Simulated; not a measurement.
**CHB (triplet): inputs that go wrong at distance B1–C2 = 1.353 Å**

2 inputs are run for CHB (triplet) as typed; the log has to tell whether the result can be used and what must change.

Program: an electronic-structure code, Gaussian basis. Level of theory: the settings change from run to run. These are calculated values, not measurements.

## Step 1: The geometry

The geometry derives from a PBE0/def2-TZVP stationary point (not a proven minimum). One bond is set to the value named and the two fragments are kept rigid.

3 atoms, charge 0, spin multiplicity 3.

Atoms are counted from 1 here; the program's logs count them from 0.

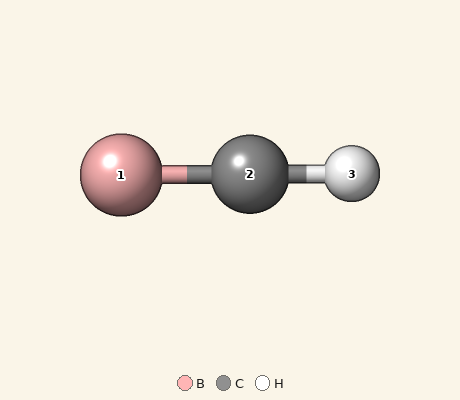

The geometry (boron pink, carbon grey, hydrogen white); atoms are numbered from 1 in the order of the file.

Coordinates:

```xyz
3

B     0.0000    0.0000    1.2592
C     0.0000    0.0000   -0.0942
H     0.0000    0.0000   -1.1650
```

## Step 2: Try 1

Input file in.yaml:

```yaml
crystal:
  periodic: [false, false, false]
  atoms:
    - {symbol: B, position_ang: [0.000000, 0.000000, 1.259200]}
    - {symbol: C, position_ang: [0.000000, 0.000000, -0.094199]}
    - {symbol: H, position_ang: [0.000000, 0.000000, -1.165001]}
basis:
  gaussian: {orbitals: 6-31G}
magnetization: {spin_polarized: false, initial_magnetization: 2}
hamiltonian: {pseudopotentials: {relativity: none}}
correlation: {active_space: {window: {electrons: 4, orbitals: 3}, fixed_orbitals: true, states: [{multiplicity: 3, weights: [1, 1, 1, 1]}], root: 3}}
output: {forces: true}
```

On the command line:

```bash
$ dft run in.yaml --threads 1 --pin off --events-out ev --progress --plain --max-ram 2393MiB
```

Log:

```text
Functional definition: HF
  name "HF"
  cite "Fock, Z. Phys. 61, 126 (1930) doi:10.1007/BF01340294"
  parent pbe
  exchange = exact_x
  correlation = 0
440 factors; integrals over basis functions are off by at most 9.4e-8 eV
mean field evaluation 1: about -1710.8812 eV, gradient 1.5e1 eV
mean field evaluation 2: about -1710.8854 eV, gradient 1.5e1 eV
mean field evaluation 4: about -1712.3920 eV, gradient 2.5e0 eV
mean field evaluation 8: about -1712.4415 eV, gradient 4.2e-2 eV
mean field evaluation 16: about -1711.3428 eV, gradient 1.4e-4 eV
mean field -1712.44155948 eV, -62.9310665762 hartree, gradient 2.1e-6 eV, S^2 2.000000; 5 other end points of the search recorded, 0 dependent functions left out
reference -1712.44155948 eV, -62.9310665762 hartree; 7, 5 occupied and 13, 15 virtual orbitals, 440 factors
Error: 4 states are sought, and the space of determinants holds 3 states of this symmetry and spin
```

Run time: 0.15 s. Hardware: 1 thread of Arm Neoverse V2, shared host.

Diagnosis: The run stopped with an error. It says: «4 states are sought, and the space of determinants holds 3 states of this symmetry and spin». Cure: ask for fewer states or enlarge the space.

## Step 3: Try 2

Input file in.yaml:

```yaml
crystal:
  periodic: [false, false, false]
  atoms:
    - {symbol: B, position_ang: [0.000000, 0.000000, 1.259200]}
    - {symbol: C, position_ang: [0.000000, 0.000000, -0.094199]}
    - {symbol: H, position_ang: [0.000000, 0.000000, -1.165001]}
basis:
  gaussian: {orbitals: 6-31G, fitting: {mean_field: def2-universal-jkfit}}
magnetization: {spin_polarized: false, initial_magnetization: 2}
correlation: {method: mp2, frozen_orbitals: {B: 20}}
output: {forces: true}
```

The command is unchanged.

Log:

```text
Functional definition: HF
  name "HF"
  cite "Fock, Z. Phys. 61, 126 (1930) doi:10.1007/BF01340294"
  parent pbe
  exchange = exact_x
  correlation = 0
Error: "frozen_orbitals" has no count for C
```

Run time: 0.03 s. Hardware: 1 thread of Arm Neoverse V2, shared host.

Diagnosis: The run was refused. The frozen-orbital counts are incomplete or too large. Fix: leave frozen_orbitals out, or give each element a count that its core has.

## Step 4: Summary

```tsv
try	level	ended	cause	time
1	CASCI(4,3)/6-31G	stopped by an error	4 states are sought, and the space of determinants holds 3 states of this symmetry and spin	0.15 s
2	MP2 on ROHF/6-31G	refused	the frozen-orbital counts are incomplete or too large	0.03 s
```

1 stopped by an error, 1 refused.
